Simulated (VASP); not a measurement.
# How the atoms sit in TaAs

TaAs (space group I4₁md, No. 109), a = 3.407 Å and c = 11.535 Å. Cell and atoms were relaxed with LDA in VASP.

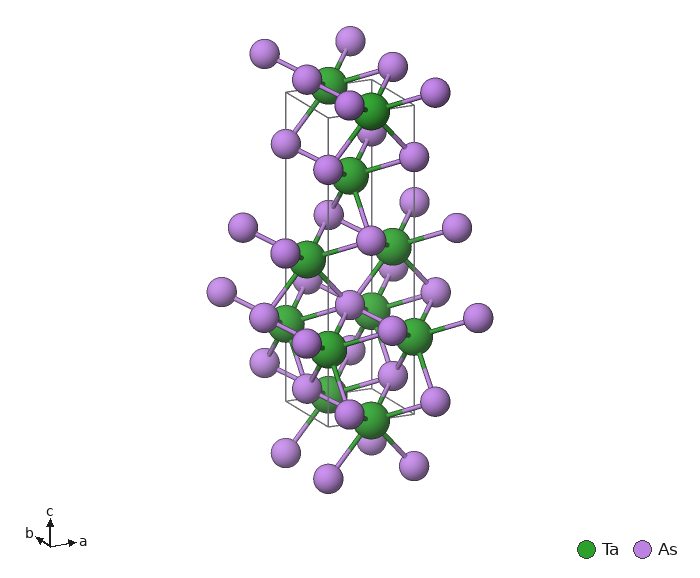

Thin lines mark the conventional cell. Atoms beyond the cell are drawn where they complete the neighbours of those inside.

Around each Ta lie six As, at the corners of a trigonal prism, 2.58–2.59 Å away. The TaAs₆ trigonal prisms share faces, edges and corners with one another. Each As is bound to six Ta. Taken together, the bonds run through the whole crystal in three dimensions.

The conventional cell holds 4 formula units in 133.9 Å³, which makes a density of 12.69 g/cm³.

Cost of the run (VASP, cell relaxation, LDA, TaAs, 4 atoms, k-mesh 8×8×8, cutoff 350 eV): 80 s of wall time on 4 MPI ranks of Intel Xeon 6975P-C (Granite Rapids), shared host.
